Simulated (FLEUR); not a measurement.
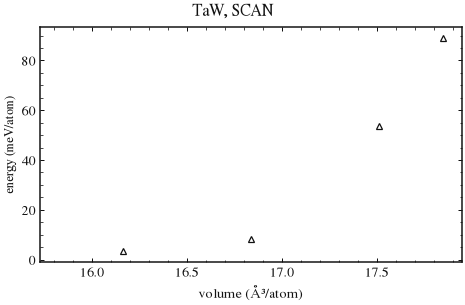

The plot gives the computed energy against volume for TaW, space group Cmmm (No. 65).

Structure:
```
W Ta
1.0
     1.61413   -2.30703    0.00000
     1.61413    2.30703    0.00000
     0.00000    0.00000    4.52140
W Ta
1 1
Direct
  0.50000 0.50000 0.50000
  0.00000 0.00000 0.00000
```

Calculation (FLEUR MaX-R8.1 (later development tree)): all-electron LAPW DFT, no spin polarisation; energies at scaled volumes of the given cell, shape and fractions fixed, counted from the fit's minimum, third-order Birch-Murnaghan fit. Level: SCAN.

- k mesh: 10×10×6
- occupations: Fermi–Dirac
- smearing width: 0.05 eV
- potentials: all electron
- program settings: basis FLAPW, kmax 4.15 1/bohr

The point at volume 15.83 Å³/atom is left out of the plot. What does the calculation give there?

| volume (Å³/atom) | energy (meV/atom) |
| --- | --- |
| 15.83 | 18.52 |

Keep in mind: shape and atomic fractions are frozen while scaling, which makes layered, chain and framework solids too stiff.
